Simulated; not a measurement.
# Which axis? Three views of Cs₂PdCl₄

Cs₂PdCl₄, tetragonal, space group P4/mmm (No. 123); a = 7.611 Å and c = 4.751 Å. Cell and atoms were relaxed with PBE.

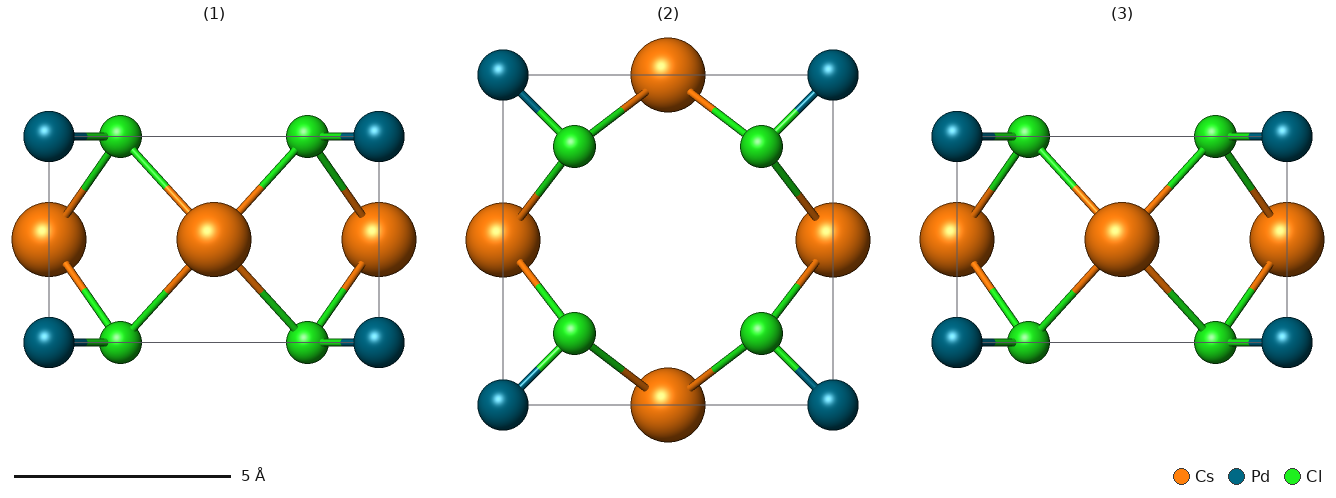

## Read from the plot

1. Which panel looks down c?

## Answers

1. Panel (2). Down c the outline of a tetragonal cell is a square, 7.61 Å on a side. The other two show rectangles of 7.61 by 4.75 Å.

Atoms that lie behind one another merge in such a view: the 20 balls drawn show at 11 places down a, 11 places down b and 12 places down c.

Whether Cs₂PdCl₄ takes this structure at room conditions isn't tested here.

The run (cell relaxation, PBE, Cs2PdCl4, 7 atoms, k-mesh 4×4×6, cutoff 420 eV) took 68 s on 1 thread of Intel Xeon Platinum 8488C (Sapphire Rapids), shared host.
